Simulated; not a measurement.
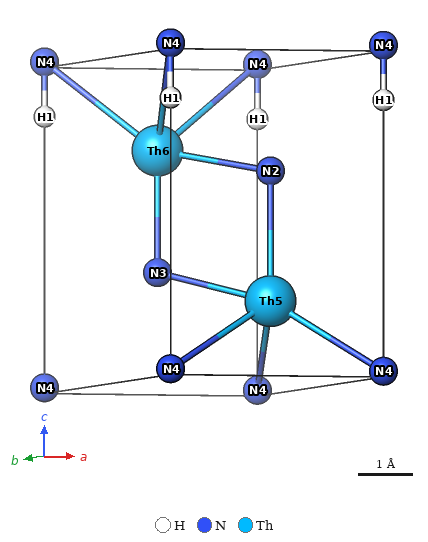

Figure 1. The starting structure (ball-and-stick view of the cell of the calculation, seen at an oblique angle; atoms are numbered from 1 in the order of the input).

Run report: Th2HN3, geometry relaxation (part 1 of 2)

- system: Th2HN3 (P3m1, 6 atoms in the cell)
- method: DFT PBE, scalar-relativistic, plane waves, PAW, no spin polarisation

The structure derives from a Materials Project entry. Figures and captions count atoms from 1; the log counts them from 0 in places.

**Input file**
```yaml
crystal:
  lattice:
    - [4.0185860033, 0.0, 0.0]
    - [-2.0092930017, 3.4801975662, 0.0]
    - [0.0, 0.0, 6.1548391527]
  atoms:
    - { symbol: H, position: [0.0, 0.0, 0.8498800615] }
    - { symbol: "N", position: [0.6666666667, 0.3333333333, 0.649449284] }
    - { symbol: "N", position: [0.3333333333, 0.6666666667, 0.3543893526] }
    - { symbol: "N", position: [0.0, 0.0, 0.0178972901] }
    - { symbol: Th, position: [0.6666666667, 0.3333333333, 0.2498186859] }
    - { symbol: Th, position: [0.3333333333, 0.6666666667, 0.7285753259] }
basis:
  ecutwfc: 420
  ecutrho_ratio: 4
kpoints:
  mp_grid: { grid: [6, 6, 4] }
hamiltonian:
  xc: pbe
scf:
  occupations: { method: gaussian, width: 0.05 }
output:
  forces: true
  stress: true
  eigenvalues: true
relax:
  f_tol: 0.01
  max_steps: 40
  cell: { stress_tol: 0.1, fix: [volume] }
```

Run on 8 threads of Arm Neoverse V1, 24 GiB of memory available, shared host.

Run as:
```bash
dft run input.yaml --threads 8 --pin off --max-ram 12288MiB --backend cpu --events-out ev --progress --plain --runs-dir out
```

**The program's output**
```
Engine: dft, aarch64-unknown-linux-gnu
Pseudopotentials: kind: paw
Pseudopotential: H, paw, valence charge 1, recommended cutoff 420 eV (normal), H.paw
Pseudopotential: N, paw, valence charge 5, recommended cutoff 420 eV (normal), N.paw
Pseudopotential: Th, paw, valence charge 12, recommended cutoff 420 eV (normal), Th.paw
Functional definition: PBE
  parameter kappa = 0.804
  parameter beta = 0.06672455060314922
  exchange = pbe_x(kappa = kappa, mu = beta*pi^2/3)
  correlation = pbe_c(beta = beta)
Crystal: 6 atoms, lattice volume = 86.078 Å³
Basis set: ecut = 420 eV, 1701 PW (Γ), exchange–correlation on 54×54×90 points (8 copies of the dense FFT grid, shifted against one another)
Bands: 26, of which v1, the nominal top of the filled ones, is band 20 counted from 1 (19 counted from 0)
Symmetry: 6 space group operations
Space group: P3m1 (ITA 156), of the structure as read, at distance tolerance 4.4e-5 Å
k-points: 24 of 144 (time reversal used)
Non-local potential: H, projectors of the file, l = 0: 2, l = 1: 1
Non-local potential: N, projectors of the file, l = 0: 2, l = 1: 2, l = 2: 1
Non-local potential: Th, projectors of the file, l = 0: 3, l = 1: 2, l = 2: 2, l = 3: 3
PAW form: soft (Blöchl's): semilocal exchange-correlation on the pseudo side does not see the compensation charge
PAW one-centre angular grid: H, 110 points (default); XC on 64 Gauss nodes
PAW one-centre angular grid: N, 110 points (default); XC on 64 Gauss nodes
PAW one-centre angular grid: Th, 590 points (default); XC on 64 Gauss nodes
Initial density: superposition of atomic densities (neutral atoms: chi_scale 0, normalization atom), corrected by the library's trained network
Initial wavefunctions: pseudopotential atomic-orbital guess
Functional: x = pbe(κ = 0.804, μ = 0.2195149727645171), c = pbe(β = 0.06672455060314922)
SCF iter   1: F=—  HF=-27642.907995 eV  |F-HF|=—  |Δ(HF+E_count)|=         —  Δρ=5.66e-3  dr2=1.61e-2  ethr=1.77e-3  ⟨swp⟩=5.4  Hψ=2969  notcnv=0
preconditioner: auto → Resta (q_TF=auto, 2.401 Å⁻¹)  ε∞=5.1  [insulator: Δε(μ)=1.412 eV  Ē_g=11.896 eV  σ=0.050 eV  W_gap=1.00  n_scr=22 (ndim 8)  ℏωp=24.0 eV  f_vac=0.001  D(μ)=0.00/eV (n_scr^D=0)  ε∞_Penn≈5.1]
SCF iter   2: F=—  HF=-27642.908812 eV  |F-HF|=—  |Δ(HF+E_count)|=   8.18e-4  Δρ=3.12e-3  dr2=3.73e-3  ethr=4.02e-5  ⟨swp⟩=2.1  Hψ=1103  notcnv=0  defer=11
SCF iter   3: F=—  HF=-27642.910129 eV  |F-HF|=—  |Δ(HF+E_count)|=   1.32e-3  Δρ=1.32e-3  dr2=1.38e-3  ethr=9.33e-6  ⟨swp⟩=2.0  Hψ=829  notcnv=0  defer=11
SCF iter   4: F=—  HF=-27642.910250 eV  |F-HF|=—  |Δ(HF+E_count)|=   1.21e-4  Δρ=2.35e-4  dr2=4.24e-5  ethr=3.45e-6  ⟨swp⟩=2.0  Hψ=798  notcnv=0  defer=11
SCF iter   5: F=—  HF=-27642.910291 eV  |F-HF|=—  |Δ(HF+E_count)|=   4.08e-5  Δρ=1.53e-4  dr2=2.16e-5  ethr=1.06e-7  ⟨swp⟩=2.4  Hψ=1024  notcnv=0  defer=11
SCF iter   6: F=—  HF=-27642.910288 eV  |F-HF|=—  |Δ(HF+E_count)|=   2.70e-6  Δρ=3.89e-5  dr2=1.29e-6  ethr=5.40e-8  ⟨swp⟩=2.0  Hψ=863  notcnv=0  defer=11
SCF iter   7: F=-27642.910288 eV  HF=-27642.910288 eV  |F-HF|=7.97e-8  |Δ(HF+E_count)|=   3.80e-7  Δρ=1.02e-5  dr2=9.70e-8  ethr=2.50e-10  ⟨swp⟩=11.8  Hψ=3404  notcnv=0
SCF 1 converged in 7 iterations: F = -27642.910288 eV  dr2 = 9.70e-8
  greatest PAW one-centre occupation: 0.979 electrons in one spin orbital (limit 2), on the Th atom at site 4 (counted from 0), in its partial waves of l = 0
relax step   1: F+E_penalty+E_count = -27642.91028832 eV  Δ(F+E_penalty+E_count) = +0.000e0 eV  max|allowed force component| = 1.126e-2 eV/Å  Δτ_max = 0.0000 Å  P = +0.360 GPa  Ω = 86.078 Å³  fix = [volume]  reactions: volume +0.360 GPa  (7 SCF iters, dr2 threshold 1.00e-7 eV, accepted)
Initial density: handed on by an earlier stage of this run
Initial wavefunctions: those handed on with the density
iter 1 solved again at ethr=4.13e-6 eV; its pass at ethr=3.10e-3 eV (dr2=1.65e-3 eV) is discarded
SCF iter   1: F=—  HF=-27642.910027 eV  |F-HF|=—  |Δ(HF+E_count)|=         —  Δρ=1.51e-3  dr2=1.50e-3  ethr=4.13e-6  ⟨swp⟩=2.0  Hψ=3940  notcnv=0
preconditioner: auto → Resta (q_TF=auto, 2.401 Å⁻¹)  ε∞=5.1  [insulator: Δε(μ)=1.414 eV  Ē_g=11.899 eV  σ=0.050 eV  W_gap=1.00  n_scr=22 (ndim 8)  ℏωp=24.0 eV  f_vac=0.000  D(μ)=0.00/eV (n_scr^D=0)  ε∞_Penn≈5.1]
SCF iter   2: F=—  HF=-27642.909789 eV  |F-HF|=—  |Δ(HF+E_count)|=   2.38e-4  Δρ=7.50e-4  dr2=2.64e-4  ethr=3.75e-6  ⟨swp⟩=2.4  Hψ=810  notcnv=0
SCF iter   3: F=—  HF=-27642.909752 eV  |F-HF|=—  |Δ(HF+E_count)|=   3.72e-5  Δρ=2.39e-4  dr2=5.20e-5  ethr=6.60e-7  ⟨swp⟩=2.0  Hψ=836  notcnv=0
SCF iter   4: F=—  HF=-27642.909754 eV  |F-HF|=—  |Δ(HF+E_count)|=   2.20e-6  Δρ=5.60e-5  dr2=2.22e-6  ethr=1.30e-7  ⟨swp⟩=2.0  Hψ=912  notcnv=0
SCF iter   5: F=—  HF=-27642.909756 eV  |F-HF|=—  |Δ(HF+E_count)|=   1.50e-6  Δρ=2.03e-5  dr2=2.92e-7  ethr=5.54e-9  ⟨swp⟩=2.8  Hψ=1024  notcnv=0
SCF iter   6: F=—  HF=-27642.909756 eV  |F-HF|=—  |Δ(HF+E_count)|=   9.19e-8  Δρ=1.47e-5  dr2=2.11e-7  ethr=7.31e-10  ⟨swp⟩=2.0  Hψ=911  notcnv=0
SCF iter   7: F=-27642.909756 eV  HF=-27642.909756 eV  |F-HF|=1.41e-9  |Δ(HF+E_count)|=   3.21e-8  Δρ=2.32e-6  dr2=3.09e-9  ethr=1.98e-11  ⟨swp⟩=8.3  Hψ=3423  notcnv=0
SCF 2 converged in 7 iterations: F = -27642.909756 eV  dr2 = 3.09e-9
relax step   2: F+E_penalty+E_count = -27642.90975580 eV  Δ(F+E_penalty+E_count) = +5.325e-4 eV  max|allowed force component| = 9.836e-2 eV/Å  Δτ_max = 0.0114 Å  P = +0.290 GPa  Ω = 86.078 Å³  energy of the carried Pulay correction = +5.855e-15 eV  fix = [volume]  (7 SCF iters, dr2 threshold 7.92e-9 eV, rejected (line search))
iter 1 solved again at ethr=2.49e-6 eV; its pass at ethr=3.10e-3 eV (dr2=9.98e-4 eV) is discarded
SCF iter   1: F=—  HF=-27642.910498 eV  |F-HF|=—  |Δ(HF+E_count)|=         —  Δρ=1.13e-3  dr2=8.60e-4  ethr=2.49e-6  ⟨swp⟩=2.0  Hψ=3962  notcnv=0
preconditioner: auto → Resta (q_TF=auto, 2.401 Å⁻¹)  ε∞=5.1  [insulator: Δε(μ)=1.414 eV  Ē_g=11.900 eV  σ=0.050 eV  W_gap=1.00  n_scr=22 (ndim 8)  ℏωp=24.0 eV  f_vac=0.000  D(μ)=0.00/eV (n_scr^D=0)  ε∞_Penn≈5.1]
SCF iter   2: F=—  HF=-27642.910359 eV  |F-HF|=—  |Δ(HF+E_count)|=   1.39e-4  Δρ=5.58e-4  dr2=1.49e-4  ethr=2.15e-6  ⟨swp⟩=2.5  Hψ=810  notcnv=0
SCF iter   3: F=—  HF=-27642.910340 eV  |F-HF|=—  |Δ(HF+E_count)|=   1.94e-5  Δρ=1.72e-4  dr2=2.64e-5  ethr=3.74e-7  ⟨swp⟩=2.0  Hψ=837  notcnv=0
SCF iter   4: F=—  HF=-27642.910347 eV  |F-HF|=—  |Δ(HF+E_count)|=   6.99e-6  Δρ=4.34e-5  dr2=1.31e-6  ethr=6.59e-8  ⟨swp⟩=2.0  Hψ=912  notcnv=0
SCF iter   5: F=—  HF=-27642.910350 eV  |F-HF|=—  |Δ(HF+E_count)|=   3.29e-6  Δρ=1.43e-5  dr2=1.40e-7  ethr=3.28e-9  ⟨swp⟩=2.2  Hψ=880  notcnv=0
SCF iter   6: F=—  HF=-27642.910350 eV  |F-HF|=—  |Δ(HF+E_count)|=   5.43e-8  Δρ=1.00e-5  dr2=9.83e-8  ethr=3.51e-10  ⟨swp⟩=2.0  Hψ=934  notcnv=0
SCF iter   7: F=—  HF=-27642.910350 eV  |F-HF|=—  |Δ(HF+E_count)|=   1.60e-8  Δρ=1.68e-6  dr2=1.62e-9  ethr=2.46e-10  ⟨swp⟩=2.0  Hψ=864  notcnv=0
SCF iter   8: F=—  HF=-27642.910350 eV  |F-HF|=—  |Δ(HF+E_count)|=   1.11e-9  Δρ=5.43e-7  dr2=2.94e-10  ethr=1.00e-12  ⟨swp⟩=9.4  Hψ=3174  notcnv=0
SCF iter   9: F=-27642.910350 eV  HF=-27642.910350 eV  |F-HF|=6.91e-11  |Δ(HF+E_count)|=  1.09e-11  Δρ=2.97e-7  dr2=9.14e-11  ethr=1.00e-12  ⟨swp⟩=5.0  Hψ=2109  notcnv=0
SCF 3 converged in 9 iterations: F = -27642.910350 eV  dr2 = 9.14e-11
relax step   3: F+E_penalty+E_count = -27642.91035011 eV  Δ(F+E_penalty+E_count) = -6.178e-5 eV  max|allowed force component| = 1.213e-2 eV/Å  Δτ_max = 0.0028 Å  P = +0.345 GPa  Ω = 86.078 Å³  fix = [volume]  reactions: volume +0.345 GPa  (9 SCF iters, accepted)
iter 1 solved again at ethr=1.27e-7 eV; its pass at ethr=3.10e-3 eV (dr2=5.10e-5 eV) is discarded
SCF iter   1: F=—  HF=-27642.910378 eV  |F-HF|=—  |Δ(HF+E_count)|=         —  Δρ=2.88e-4  dr2=4.92e-5  ethr=1.27e-7  ⟨swp⟩=2.5  Hψ=3899  notcnv=0
preconditioner: auto → Resta (q_TF=auto, 2.401 Å⁻¹)  ε∞=5.1  [insulator: Δε(μ)=1.411 eV  Ē_g=11.899 eV  σ=0.050 eV  W_gap=1.00  n_scr=22 (ndim 8)  ℏωp=24.0 eV  f_vac=0.000  D(μ)=0.00/eV (n_scr^D=0)  ε∞_Penn≈5.1]
SCF iter   2: F=—  HF=-27642.910382 eV  |F-HF|=—  |Δ(HF+E_count)|=   4.00e-6  Δρ=1.44e-4  dr2=1.04e-5  ethr=1.23e-7  ⟨swp⟩=2.0  Hψ=832  notcnv=0
SCF iter   3: F=—  HF=-27642.910380 eV  |F-HF|=—  |Δ(HF+E_count)|=   1.78e-6  Δρ=5.86e-5  dr2=3.15e-6  ethr=2.60e-8  ⟨swp⟩=2.0  Hψ=850  notcnv=0
SCF iter   4: F=—  HF=-27642.910375 eV  |F-HF|=—  |Δ(HF+E_count)|=   4.84e-6  Δρ=1.27e-5  dr2=1.03e-7  ethr=7.87e-9  ⟨swp⟩=2.0  Hψ=909  notcnv=0
SCF iter   5: F=—  HF=-27642.910375 eV  |F-HF|=—  |Δ(HF+E_count)|=   9.96e-9  Δρ=4.66e-6  dr2=1.29e-8  ethr=2.56e-10  ⟨swp⟩=2.8  Hψ=1057  notcnv=0
SCF iter   6: F=-27642.910375 eV  HF=-27642.910375 eV  |F-HF|=3.36e-9  |Δ(HF+E_count)|=   2.22e-9  Δρ=2.37e-6  dr2=5.09e-9  ethr=2.30e-11  ⟨swp⟩=7.5  Hψ=2707  notcnv=0
SCF 4 converged in 6 iterations: F = -27642.910375 eV  dr2 = 5.09e-9
relax step   4: F+E_penalty+E_count = -27642.91037522 eV  Δ(F+E_penalty+E_count) = -2.511e-5 eV  max|allowed force component| = 8.956e-3 eV/Å  Δτ_max = 0.0022 Å  P = +0.326 GPa  Ω = 86.078 Å³  energy of the carried Pulay correction = +6.505e-17 eV  fix = [volume]  reactions: volume +0.326 GPa  (6 SCF iters, dr2 threshold 9.19e-9 eV, accepted)
Initial wavefunctions: pseudopotential atomic-orbital guess (no wavefunctions were taken with the density)
iter 1 solved again at ethr=4.43e-8 eV; its pass at ethr=3.10e-3 eV (dr2=1.77e-5 eV) is discarded
SCF iter   1: F=—  HF=-27642.910359 eV  |F-HF|=—  |Δ(HF+E_count)|=         —  Δρ=2.40e-6  dr2=4.66e-9  ethr=4.43e-8  ⟨swp⟩=4.2  Hψ=5071  notcnv=0
preconditioner: auto → Resta (q_TF=auto, 2.401 Å⁻¹)  ε∞=5.1  [insulator: Δε(μ)=1.412 eV  Ē_g=11.899 eV  σ=0.050 eV  W_gap=1.00  n_scr=22 (ndim 8)  ℏωp=24.0 eV  f_vac=0.000  D(μ)=0.00/eV (n_scr^D=0)  ε∞_Penn≈5.1]
SCF iter   2: F=—  HF=-27642.910375 eV  |F-HF|=—  |Δ(HF+E_count)|=   1.64e-5  Δρ=9.99e-7  dr2=6.37e-10  ethr=1.17e-11  ⟨swp⟩=3.6  Hψ=1599  notcnv=0
SCF iter   3: F=-27642.910375 eV  HF=-27642.910375 eV  |F-HF|=9.46e-11  |Δ(HF+E_count)|=  1.06e-10  Δρ=6.01e-7  dr2=2.28e-10  ethr=1.00e-12  ⟨swp⟩=9.9  Hψ=2907  notcnv=0
SCF 5 converged in 3 iterations: F = -27642.910375 eV  dr2 = 2.28e-10
relax step   5: F+E_penalty+E_count = -27642.91037522 eV  Δ(F+E_penalty+E_count) = -2.939e-9 eV  max|allowed force component| = 8.885e-3 eV/Å  Δτ_max = 0.0000 Å  P = +0.326 GPa  Ω = 86.078 Å³  fix = [volume]  reactions: volume +0.326 GPa  stress off target by 2.43e-2 GPa on what of the cell is left free  SCF on the basis re-selected at this cell (its energy is not comparable with the rows above)  (3 SCF iters)
```

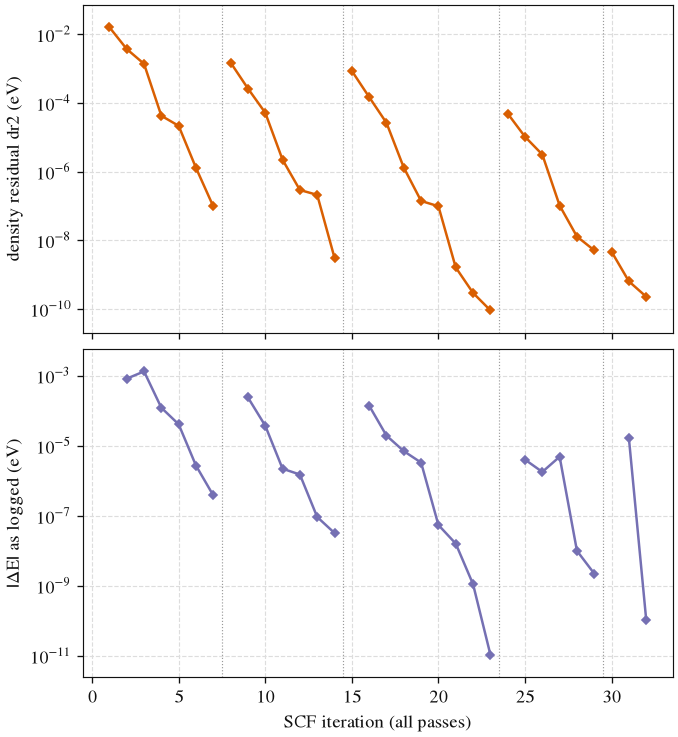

Figure 2. Convergence of the self-consistent field: density residual dr2 and size of the energy change against the SCF iteration. The dotted lines part the SCF passes of the relaxation: geometry steps, rejected trials and re-solves on a re-selected basis. The 5 passes take 3 to 9 iterations each, 32 in all.

Cost: the PBE fixed-volume relaxation behind this (6 atoms in its input) took 5.4 s of wall time on 8 threads of Arm Neoverse V1. The machine was shared, so the time is rough. The program was a development build.
